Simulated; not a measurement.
# C3H10O3STi: a spread of methods and bases

How do the results and run time of C3H10O3STi respond when the settings are drawn wide?

The runs use an electronic-structure code, Gaussian basis; the settings change from run to run.

## 1. The relaxed structure

The geometry comes from an earlier relaxation with PBE0-D4 in a triple-zeta def2 set; it is a stationary point, not always the lowest conformer.

SMILES `C[O][Ti]([OH])([O]C)[S]C`, 18 atoms, charge 0, spin multiplicity 1.

Atoms are counted from 1 here; the program's logs count them from 0.

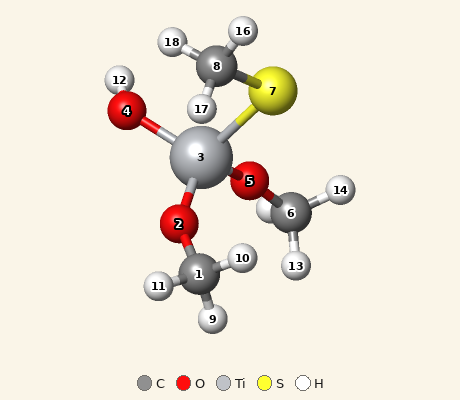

The geometry (carbon grey, oxygen red, titanium light grey, sulfur yellow, hydrogen white); atoms are numbered from 1 in the order of the file.

Coordinates:

```xyz
18
C3H10O3STi
C    -1.4796   -1.2448    1.6651
O    -0.3547   -0.4949    1.3355
Ti    0.5357    0.4538    0.1261
O     2.2208    0.7255    0.7307
O    -0.2889    1.9036   -0.4349
C    -1.2133    2.8906   -0.7528
S     0.6102   -0.8479   -1.7693
C     1.5591   -2.2505   -1.1016
H    -2.3050   -0.5919    1.9686
H    -1.8079   -1.8463    0.8100
H    -1.2459   -1.9145    2.4988
H     2.8654    1.3741    0.4449
H    -2.1367    2.7571   -0.1804
H    -1.4523    2.8451   -1.8197
H    -0.8003    3.8791   -0.5291
H     1.7372   -2.9503   -1.9184
H     1.0007   -2.7604   -0.3164
H     2.5178   -1.9164   -0.7050
```

## 2. r2SCAN50/def2-mTZVP

This run has D3(BJ) dispersion.

in.yaml

```yaml
crystal:
  periodic: [false, false, false]
  atoms:
    - {symbol: C, position_ang: [-1.479640, -1.244771, 1.665091]}
    - {symbol: O, position_ang: [-0.354735, -0.494933, 1.335462]}
    - {symbol: Ti, position_ang: [0.535740, 0.453843, 0.126109]}
    - {symbol: O, position_ang: [2.220802, 0.725470, 0.730699]}
    - {symbol: O, position_ang: [-0.288876, 1.903642, -0.434884]}
    - {symbol: C, position_ang: [-1.213346, 2.890640, -0.752819]}
    - {symbol: S, position_ang: [0.610232, -0.847868, -1.769319]}
    - {symbol: C, position_ang: [1.559089, -2.250471, -1.101564]}
    - {symbol: H, position_ang: [-2.304987, -0.591878, 1.968558]}
    - {symbol: H, position_ang: [-1.807903, -1.846301, 0.810036]}
    - {symbol: H, position_ang: [-1.245910, -1.914544, 2.498759]}
    - {symbol: H, position_ang: [2.865355, 1.374142, 0.444929]}
    - {symbol: H, position_ang: [-2.136666, 2.757086, -0.180376]}
    - {symbol: H, position_ang: [-1.452300, 2.845141, -1.819677]}
    - {symbol: H, position_ang: [-0.800275, 3.879058, -0.529129]}
    - {symbol: H, position_ang: [1.737196, -2.950293, -1.918361]}
    - {symbol: H, position_ang: [1.000742, -2.760390, -0.316394]}
    - {symbol: H, position_ang: [2.517783, -1.916374, -0.705020]}
basis:
  gaussian: {orbitals: def2-mTZVP}
hamiltonian: {xc: {name: r2SCAN50}, dispersion: d3bj}
output: {forces: true}
```

Run with:

```
$ dft run in.yaml --threads 4 --pin off --events-out ev --progress --plain --max-ram 66560MiB --backend cpu
```

What it wrote:

```text
Warning: the engine holds no damping parameters fitted to this dispersion correction and functional, so the run takes those fitted to r2scan50 beside the three-body term, which d3bj leaves out (hamiltonian.dispersion, under Limitations)
Functional definition: r2SCAN50
  name "r2SCAN50"
  cite "Bursch, Neugebauer, Ehlert & Grimme, J. Chem. Phys. 156, 134105 (2022) doi:10.1063/5.0086040"
  cite "Furness, Kaplan, Ning, Perdew & Sun, J. Phys. Chem. Lett. 11, 8208 (2020) doi:10.1021/acs.jpclett.0c02405"
  cite "Furness, Kaplan, Ning, Perdew & Sun, J. Phys. Chem. Lett. 11, 9248 (2020) doi:10.1021/acs.jpclett.0c03077"
  parent r2scan
  parameter a = 0.5
  parameter k0 = 0.174
  parameter k1 = 0.065
  parameter a1 = 4.9479
  exchange = (1 - a)*r2scan_x(k0 = k0, k1 = k1, a1 = a1) + a*exact_x
  correlation = r2scan_c
2054 factors; integrals over basis functions are off by at most 1.1e-3 eV
mean field evaluation 1: about -43348.2779 eV, gradient 9.0e1 eV
mean field evaluation 2: about -43241.1365 eV, gradient 3.1e2 eV
mean field evaluation 4: about -43362.2865 eV, gradient 1.5e1 eV
mean field evaluation 8: about -43362.8694 eV, gradient 8.1e-1 eV
mean field evaluation 16: about -43362.8711 eV, gradient 1.0e-3 eV
mean field -43362.87111238 eV, -1593.5561209703 hartree, gradient 2.6e-5 eV, S^2 0.000000; 0 other end points of the search recorded, 0 dependent functions left out
the calculation of the forces begins
reference -43362.87112316 eV, -1593.5561213666 hartree; 45, 45 occupied and 169, 169 virtual orbitals, 2054 factors
Total energy: -43363.05208828 eV, -1593.5627717118 hartree
Atom 0 at    -1.479640    -1.244771     1.665091 Å, force    -0.057800    -0.021438    -0.010855 eV/Å
Atom 1 at    -0.354735    -0.494933     1.335462 Å, force    -0.057579    -0.000920    -0.085782 eV/Å
Atom 2 at     0.535740     0.453843     0.126109 Å, force    -0.029344     0.081575     0.056314 eV/Å
Atom 3 at     2.220802     0.725470     0.730699 Å, force    -0.027533     0.164898    -0.171039 eV/Å
Atom 4 at    -0.288876     1.903642    -0.434884 Å, force    -0.036093     0.010522     0.052274 eV/Å
Atom 5 at    -1.213346     2.890640    -0.752819 Å, force    -0.036908     0.007402    -0.022779 eV/Å
Atom 6 at     0.610232    -0.847868    -1.769319 Å, force     0.006396     0.063051     0.100698 eV/Å
Atom 7 at     1.559089    -2.250471    -1.101564 Å, force     0.144893    -0.203569     0.112519 eV/Å
Atom 8 at    -2.304987    -0.591878     1.968558 Å, force     0.271228    -0.203259    -0.100414 eV/Å
Atom 9 at    -1.807903    -1.846301     0.810036 Å, force     0.111025     0.190303     0.269149 eV/Å
Atom 10 at    -1.245910    -1.914544     2.498759 Å, force    -0.065520     0.219656    -0.275218 eV/Å
Atom 11 at     2.865355     1.374142     0.444929 Å, force    -0.321596    -0.259270     0.072433 eV/Å
Atom 12 at    -2.136666     2.757086    -0.180376 Å, force     0.299686     0.038633    -0.179374 eV/Å
Atom 13 at    -1.452300     2.845141    -1.819677 Å, force     0.075857     0.017378     0.345514 eV/Å
Atom 14 at    -0.800275     3.879058    -0.529129 Å, force    -0.129092    -0.325245    -0.069490 eV/Å
Atom 15 at     1.737196    -2.950293    -1.918361 Å, force    -0.043140     0.208094     0.271204 eV/Å
Atom 16 at     1.000742    -2.760390    -0.316394 Å, force     0.187805     0.141743    -0.242515 eV/Å
Atom 17 at     2.517783    -1.916374    -0.705020 Å, force    -0.292286    -0.129553    -0.122639 eV/Å
Dipole moment:    -0.224122     0.232251     0.171637 e Å
```

It took 21 s on 4 threads, shared host; peak memory 0.83 GiB.

Largest force 0.419 eV/Å, dipole 1.76 D.

## 3. BHLYP/cc-pVTZ

Set apart from the defaults: D3(BJ) dispersion.

Changes to in.yaml since step 2:

```diff
@@ -22,4 +22,4 @@
 basis:
-  gaussian: {orbitals: def2-mTZVP}
-hamiltonian: {xc: {name: r2SCAN50}, dispersion: d3bj}
+  gaussian: {orbitals: cc-pVTZ}
+hamiltonian: {xc: {name: BHLYP}, dispersion: d3bj}
 output: {forces: true}
```

Run with:

```
$ dft run in.yaml --threads 4 --pin off --events-out ev --progress --plain --max-ram 66560MiB --backend cuda --devices 0, --max-vram 37GiB
```

What it wrote:

```text
Functional definition: BHLYP
  name "BHLYP"
  cite "Becke, J. Chem. Phys. 98, 1372 (1993) doi:10.1063/1.464304"
  cite "Becke, Phys. Rev. A 38, 3098 (1988) doi:10.1103/PhysRevA.38.3098"
  cite "Lee, Yang & Parr, Phys. Rev. B 37, 785 (1988) doi:10.1103/PhysRevB.37.785"
  parameter a = 0.5
  exchange = (1 - a)*b88_x + a*exact_x
  correlation = lyp_c
2761 factors; their error is unknown
mean field evaluation 1: about -43354.1142 eV, gradient 9.1e1 eV
mean field evaluation 2: about -43273.3132 eV, gradient 2.7e2 eV
mean field evaluation 4: about -43368.2206 eV, gradient 1.6e1 eV
mean field evaluation 8: about -43368.7411 eV, gradient 1.2e-1 eV
mean field evaluation 16: about -43369.0721 eV, gradient 1.4e-3 eV
mean field -43369.07205640 eV, -1593.7840014597 hartree, gradient 2.5e-5 eV, S^2 0.000000; 0 other end points of the search recorded, 0 dependent functions left out
the calculation of the forces begins
reference -43369.07231952 eV, -1593.7840111292 hartree; 45, 45 occupied and 377, 377 virtual orbitals, 2761 factors
Total energy: -43369.71650912 eV, -1593.8076846604 hartree
Atom 0 at    -1.479640    -1.244771     1.665091 Å, force    -0.217648    -0.158848     0.089825 eV/Å
Atom 1 at    -0.354735    -0.494933     1.335462 Å, force    -0.025974     0.037921    -0.107643 eV/Å
Atom 2 at     0.535740     0.453843     0.126109 Å, force    -0.058777     0.078030     0.131271 eV/Å
Atom 3 at     2.220802     0.725470     0.730699 Å, force     0.205251     0.358546    -0.221069 eV/Å
Atom 4 at    -0.288876     1.903642    -0.434884 Å, force    -0.016568    -0.030523     0.069078 eV/Å
Atom 5 at    -1.213346     2.890640    -0.752819 Å, force    -0.165965     0.196506    -0.091588 eV/Å
Atom 6 at     0.610232    -0.847868    -1.769319 Å, force    -0.029958     0.047618    -0.051215 eV/Å
Atom 7 at     1.559089    -2.250471    -1.101564 Å, force     0.232822    -0.370851     0.130860 eV/Å
Atom 8 at    -2.304987    -0.591878     1.968558 Å, force     0.276912    -0.192744    -0.103067 eV/Å
Atom 9 at    -1.807903    -1.846301     0.810036 Å, force     0.123623     0.196478     0.267155 eV/Å
Atom 10 at    -1.245910    -1.914544     2.498759 Å, force    -0.065014     0.219063    -0.275475 eV/Å
Atom 11 at     2.865355     1.374142     0.444929 Å, force    -0.337662    -0.365484     0.163804 eV/Å
Atom 12 at    -2.136666     2.757086    -0.180376 Å, force     0.304813     0.026782    -0.172554 eV/Å
Atom 13 at    -1.452300     2.845141    -1.819677 Å, force     0.080106     0.007323     0.342101 eV/Å
Atom 14 at    -0.800275     3.879058    -0.529129 Å, force    -0.122472    -0.325297    -0.063872 eV/Å
Atom 15 at     1.737196    -2.950293    -1.918361 Å, force    -0.053753     0.221400     0.264492 eV/Å
Atom 16 at     1.000742    -2.760390    -0.316394 Å, force     0.176300     0.162753    -0.245581 eV/Å
Atom 17 at     2.517783    -1.916374    -0.705020 Å, force    -0.306035    -0.108673    -0.126520 eV/Å
Dipole moment:    -0.235810     0.247272     0.157079 e Å
```

It took 6.5 s on 1 × H100 (card shared with other runs) with 4 threads, shared host; peak host memory 1.1 GiB.

Largest force 0.524 eV/Å, dipole 1.81 D.

## 4. wB97X/STO-3G

Options: high accuracy.

Changes to in.yaml since step 3:

```diff
@@ -22,4 +22,4 @@
 basis:
-  gaussian: {orbitals: cc-pVTZ}
-hamiltonian: {xc: {name: BHLYP}, dispersion: d3bj}
-output: {forces: true}
+  gaussian: {orbitals: STO-3G}
+hamiltonian: {xc: {name: wB97X}}
+accuracy: high
```

Run with:

```
$ dft run in.yaml --threads 4 --pin off --events-out ev --progress --plain --max-ram 66560MiB --backend cpu
```

What it wrote:

```text
Functional definition: wB97X
  name "wB97X"
  cite "Chai & Head-Gordon, J. Chem. Phys. 128, 084106 (2008) doi:10.1063/1.2834918"
  cite "Becke, J. Chem. Phys. 107, 8554 (1997) doi:10.1063/1.475007"
  parameter omega = 0.3/bohr
  parameter cx = 0.157706
  parameter cx1 = 0.726479
  parameter cx2 = 1.04760
  parameter cx3 = -5.70635
  parameter cx4 = 13.2794
  parameter css1 = -4.33879
  parameter css2 = 18.2308
  parameter css3 = -31.7430
  parameter css4 = 17.2901
  parameter cos1 = 2.37031
  parameter cos2 = -11.3995
  parameter cos3 = 6.58405
  parameter cos4 = -3.78132
  # The coefficients of nought are those of the uniform gas.
  exchange = spin_sum(e_x_unif_sr(omega)*poly(b97_u_x, 1 - cx, cx1, cx2, cx3, cx4)) + cx*exact_x_sr(omega)
      + exact_x_lr(omega)
  correlation = spin_sum(e_c_pw_same_spin*poly(b97_u_same, 1, css1, css2, css3, css4))
      + integral(e_c_pw_opposite_spin*poly(b97_u_opposite, 1, cos1, cos2, cos3, cos4))
1580 factors; integrals over basis functions are off by at most 7.5e-9 eV
428 factors; integrals over basis functions are off by at most 1.5e-9 eV
mean field evaluation 1: about -42886.4777 eV, gradient 4.1e1 eV
mean field evaluation 2: about -42886.1860 eV, gradient 4.9e1 eV
mean field evaluation 4: about -42891.9108 eV, gradient 1.3e0 eV
mean field evaluation 8: about -42891.8102 eV, gradient 5.4e-2 eV
mean field evaluation 16: about -42891.8102 eV, gradient 2.9e-5 eV
mean field -42891.81018904 eV, -1576.2449513342 hartree, gradient 3.8e-8 eV, S^2 0.000000; 0 other end points of the search recorded, 0 dependent functions left out
reference -42891.81018592 eV, -1576.2449512195 hartree; 45, 45 occupied and 22, 22 virtual orbitals, 1580 factors
Total energy: -42891.81018592 eV, -1576.2449512195 hartree
```

Run time: 15 s. Hardware: 4 threads, shared host; peak memory 0.78 GiB.

## 5. RPA/def2-TZVPD

Set apart from the defaults: charge -1, multiplicity 2.

Changes to in.yaml since step 4:

```diff
@@ -22,4 +22,6 @@
 basis:
-  gaussian: {orbitals: STO-3G}
-hamiltonian: {xc: {name: wB97X}}
-accuracy: high
+  gaussian: {orbitals: def2-TZVPD}
+total_charge: -1
+magnetization: {spin_polarized: true, initial_magnetization: 1}
+hamiltonian: {xc: {name: HF}}
+correlation: {method: rpa}
```

Run with:

```
$ dft run in.yaml --threads 4 --pin off --events-out ev --progress --plain --max-ram 66560MiB --backend cuda --devices 0, --max-vram 37GiB
```

What it wrote:

```text
Functional definition: HF
  name "HF"
  cite "Fock, Z. Phys. 61, 126 (1930) doi:10.1007/BF01340294"
  parent pbe
  exchange = exact_x
  correlation = 0
2921 factors; integrals over basis functions are off by at most 8.2e-4 eV
mean field evaluation 1: about -43263.3777 eV, gradient 4.5e1 eV
mean field evaluation 2: about -43263.3813 eV, gradient 4.5e1 eV
mean field evaluation 4: about -43271.7401 eV, gradient 9.3e0 eV
mean field evaluation 8: about -43272.3654 eV, gradient 7.7e-1 eV
mean field evaluation 16: about -43272.4966 eV, gradient 1.2e-3 eV
mean field evaluation 32: about -43272.4938 eV, gradient 2.5e-1 eV
mean field evaluation 64: about -43271.7157 eV, gradient 5.4e0 eV
mean field evaluation 96: about -43274.1210 eV, gradient 7.9e-2 eV
mean field -43274.12386901 eV, -1590.2947199313 hartree, gradient 7.3e-6 eV, S^2 0.753982; 18 other end points of the search recorded, 0 dependent functions left out
16 core orbitals not correlated: weight in the atoms' cores, before any rotation towards them, 1.000 or more for the frozen orbitals, at most 0.000 for the correlated occupied ones
reference -43274.12386901 eV, -1590.2947199313 hartree; 30, 29 occupied and 369, 370 virtual orbitals, 2921 factors
Total energy: -43329.40935165 eV, -1592.3264239446 hartree
```

Wall time 27 s (1 × H100 (card shared with other runs) with 4 threads, shared host); peak host memory 2.4 GiB.

⟨S²⟩ 0.754.

## 6. RPBE/def2-TZVP

Set apart from the defaults: atoms shaken by 0.03 Å, a grid of angular degree 23, the search for lower states set to off.

in.yaml

```yaml
crystal:
  periodic: [false, false, false]
  atoms:
    - {symbol: C, position_ang: [-1.472054, -1.227085, 1.681092]}
    - {symbol: O, position_ang: [-0.320165, -0.501191, 1.386600]}
    - {symbol: Ti, position_ang: [0.569221, 0.456083, 0.115041]}
    - {symbol: O, position_ang: [2.234981, 0.669998, 0.727402]}
    - {symbol: O, position_ang: [-0.243256, 1.902565, -0.426515]}
    - {symbol: C, position_ang: [-1.169423, 2.969604, -0.719674]}
    - {symbol: S, position_ang: [0.648075, -0.770201, -1.814422]}
    - {symbol: C, position_ang: [1.515291, -2.238538, -1.084756]}
    - {symbol: H, position_ang: [-2.305129, -0.617645, 1.930202]}
    - {symbol: H, position_ang: [-1.811060, -1.877584, 0.814975]}
    - {symbol: H, position_ang: [-1.262327, -1.938974, 2.494458]}
    - {symbol: H, position_ang: [2.854367, 1.342588, 0.495173]}
    - {symbol: H, position_ang: [-2.138549, 2.727565, -0.172516]}
    - {symbol: H, position_ang: [-1.410992, 2.869743, -1.824104]}
    - {symbol: H, position_ang: [-0.780440, 3.898695, -0.546917]}
    - {symbol: H, position_ang: [1.738380, -2.949365, -1.932116]}
    - {symbol: H, position_ang: [1.010255, -2.753888, -0.292548]}
    - {symbol: H, position_ang: [2.497204, -1.936462, -0.713244]}
basis:
  gaussian: {orbitals: def2-TZVP, final_grid: {core_spheres: 8, valence_spheres: 7, degree: 23}}
hamiltonian: {xc: {name: RPBE}}
scf: {lower_state_search: off}
output: {forces: true}
```

Run with:

```
$ dft run in.yaml --threads 4 --pin off --events-out ev --progress --plain --max-ram 66560MiB --backend cpu
```

What it wrote:

```text
Functional definition: RPBE
  name "RPBE"
  cite "Hammer, Hansen & Nørskov, Phys. Rev. B 59, 7413 (1999) doi:10.1103/PhysRevB.59.7413"
  cite "Perdew, Burke & Ernzerhof, Phys. Rev. Lett. 77, 3865 (1996) doi:10.1103/PhysRevLett.77.3865"
  parameter kappa = 0.804
  parameter beta = 0.06672455060314922
  exchange = rpbe_x(kappa = kappa, mu = beta*pi^2/3)
  correlation = pbe_c(beta = beta)
these checks for a lower state are left out or cut short: stability, starts, cluster_reference, orbital_swaps, neighbouring_geometries, increment
2107 factors; their error is unknown
mean field evaluation 1: about -43346.3843 eV, gradient 1.2e2 eV
mean field evaluation 2: about -43068.7764 eV, gradient 4.0e2 eV
mean field evaluation 4: about -43336.4245 eV, gradient 1.5e2 eV
mean field evaluation 8: about -43372.6578 eV, gradient 4.7e0 eV
mean field evaluation 16: about -43372.6517 eV, gradient 6.0e-2 eV
mean field evaluation 32: about -43372.6517 eV, gradient 5.0e-6 eV
mean field -43372.65169676 eV, -1593.9155508168 hartree, gradient 5.0e-6 eV, S^2 0.000000; 0 other end points of the search recorded, 0 dependent functions left out
the calculation of the forces begins
reference -43372.65175029 eV, -1593.9155527837 hartree; 45, 45 occupied and 283, 283 virtual orbitals, 2107 factors
Total energy: -43372.65175029 eV, -1593.9155527837 hartree
Atom 0 at    -1.472054    -1.227085     1.681092 Å, force     0.362876    -1.898337    -0.966330 eV/Å
Atom 1 at    -0.320165    -0.501191     1.386600 Å, force     0.242932     0.268260    -0.198618 eV/Å
Atom 2 at     0.569221     0.456083     0.115041 Å, force    -0.836727    -0.887400     0.458828 eV/Å
Atom 3 at     2.234981     0.669998     0.727402 Å, force     0.414135    -0.654282     0.794463 eV/Å
Atom 4 at    -0.243256     1.902565    -0.426515 Å, force    -0.694421     1.880089    -0.307503 eV/Å
Atom 5 at    -1.169423     2.969604    -0.719674 Å, force    -2.078219    -4.330717    -1.388424 eV/Å
Atom 6 at     0.648075    -0.770201    -1.814422 Å, force    -0.055940    -0.667088    -0.238180 eV/Å
Atom 7 at     1.515291    -2.238538    -1.084756 Å, force     1.099164    -0.167116    -1.595923 eV/Å
Atom 8 at    -2.305129    -0.617645     1.930202 Å, force    -1.003518     0.986913     0.505161 eV/Å
Atom 9 at    -1.811060    -1.877584     0.814975 Å, force     0.327939     0.502929     0.365100 eV/Å
Atom 10 at    -1.262327    -1.938974     2.494458 Å, force    -0.039433     0.073290     0.279248 eV/Å
Atom 11 at     2.854367     1.342588     0.495173 Å, force     1.010155     0.995437    -0.323340 eV/Å
Atom 12 at    -2.138549     2.727565    -0.172516 Å, force     0.905362     0.671310    -0.319796 eV/Å
Atom 13 at    -1.410992     2.869743    -1.824104 Å, force     0.149761     0.257359     0.801423 eV/Å
Atom 14 at    -0.780440     3.898695    -0.546917 Å, force     1.175683     2.650028     0.865591 eV/Å
Atom 15 at     1.738380    -2.949365    -1.932116 Å, force    -0.398409     0.414775     0.615540 eV/Å
Atom 16 at     1.010255    -2.753888    -0.292548 Å, force    -0.765450    -0.284727     0.504562 eV/Å
Atom 17 at     2.497204    -1.936462    -0.713244 Å, force     0.184109     0.189279     0.148200 eV/Å
Dipole moment:    -0.211629     0.383126     0.103439 e Å
Checks for a lower state left out: stability, starts, cluster_reference, orbital_swaps, neighbouring_geometries, increment
```

Run time: 9.5 s. Hardware: 4 threads, shared host; peak memory 0.62 GiB.

Largest force 5.000 eV/Å, dipole 2.16 D.

## 7. B2PLYP/aug-pcseg-2

Options: high accuracy, the search for lower states set to off.

in.yaml

```yaml
crystal:
  periodic: [false, false, false]
  atoms:
    - {symbol: C, position_ang: [-1.479640, -1.244771, 1.665091]}
    - {symbol: O, position_ang: [-0.354735, -0.494933, 1.335462]}
    - {symbol: Ti, position_ang: [0.535740, 0.453843, 0.126109]}
    - {symbol: O, position_ang: [2.220802, 0.725470, 0.730699]}
    - {symbol: O, position_ang: [-0.288876, 1.903642, -0.434884]}
    - {symbol: C, position_ang: [-1.213346, 2.890640, -0.752819]}
    - {symbol: S, position_ang: [0.610232, -0.847868, -1.769319]}
    - {symbol: C, position_ang: [1.559089, -2.250471, -1.101564]}
    - {symbol: H, position_ang: [-2.304987, -0.591878, 1.968558]}
    - {symbol: H, position_ang: [-1.807903, -1.846301, 0.810036]}
    - {symbol: H, position_ang: [-1.245910, -1.914544, 2.498759]}
    - {symbol: H, position_ang: [2.865355, 1.374142, 0.444929]}
    - {symbol: H, position_ang: [-2.136666, 2.757086, -0.180376]}
    - {symbol: H, position_ang: [-1.452300, 2.845141, -1.819677]}
    - {symbol: H, position_ang: [-0.800275, 3.879058, -0.529129]}
    - {symbol: H, position_ang: [1.737196, -2.950293, -1.918361]}
    - {symbol: H, position_ang: [1.000742, -2.760390, -0.316394]}
    - {symbol: H, position_ang: [2.517783, -1.916374, -0.705020]}
basis:
  gaussian: {orbitals: aug-pcseg-2}
hamiltonian: {xc: {name: B2PLYP}}
accuracy: high
scf: {lower_state_search: off}
```

Run with:

```
$ dft run in.yaml --threads 4 --pin off --events-out ev --progress --plain --max-ram 66560MiB --backend cuda --devices 0, --max-vram 37GiB
```

What it wrote:

```text
Functional definition: B2PLYP
  name "B2PLYP"
  cite "Grimme, J. Chem. Phys. 124, 034108 (2006) doi:10.1063/1.2148954"
  cite "Becke, Phys. Rev. A 38, 3098 (1988) doi:10.1103/PhysRevA.38.3098"
  cite "Lee, Yang & Parr, Phys. Rev. B 37, 785 (1988) doi:10.1103/PhysRevB.37.785"
  parameter a = 0.53
  parameter c = 0.27
  exchange = (1 - a)*b88_x + a*exact_x
  correlation = (1 - c)*lyp_c + c*(mp2_os + mp2_ss)
these checks for a lower state are left out or cut short: stability, starts, cluster_reference, orbital_swaps, neighbouring_geometries, increment
9715 factors; integrals over basis functions are off by at most 8.7e-9 eV
mean field evaluation 1: about -43327.7520 eV, gradient 9.4e1 eV
mean field evaluation 2: about -43327.8648 eV, gradient 9.4e1 eV
mean field evaluation 4: about -43341.0405 eV, gradient 3.9e1 eV
mean field evaluation 8: about -43343.9826 eV, gradient 7.2e-1 eV
mean field evaluation 16: about -43343.9937 eV, gradient 5.1e-3 eV
mean field -43343.99365284 eV, -1592.8623871277 hartree, gradient 9.6e-8 eV, S^2 0.000000; 0 other end points of the search recorded, 0 dependent functions left out
16 core orbitals not correlated: weight in the atoms' cores, before any rotation towards them, 1.000 or more for the frozen orbitals, at most 0.000 for the correlated occupied ones
reference -43343.99369727 eV, -1592.8623887605 hartree; 29, 29 occupied and 592, 592 virtual orbitals, 9715 factors
second order -63.50298316 eV of doubles, -0.00000000 eV of singles
Total energy: -43361.13950272 eV, -1593.4924854891 hartree
Checks for a lower state left out: stability, starts, cluster_reference, orbital_swaps, neighbouring_geometries, increment
```

Run time: 36 s. Hardware: 1 × H100 (card shared with other runs) with 4 threads, shared host; peak host memory 15 GiB.

[end of part 1 of 2]

Hardware used for the timed runs behind this: 4 threads (processor not recorded), plus one NVIDIA H100 GPU for 4 of the runs. Some GPUs were shared, and the program was a development build.
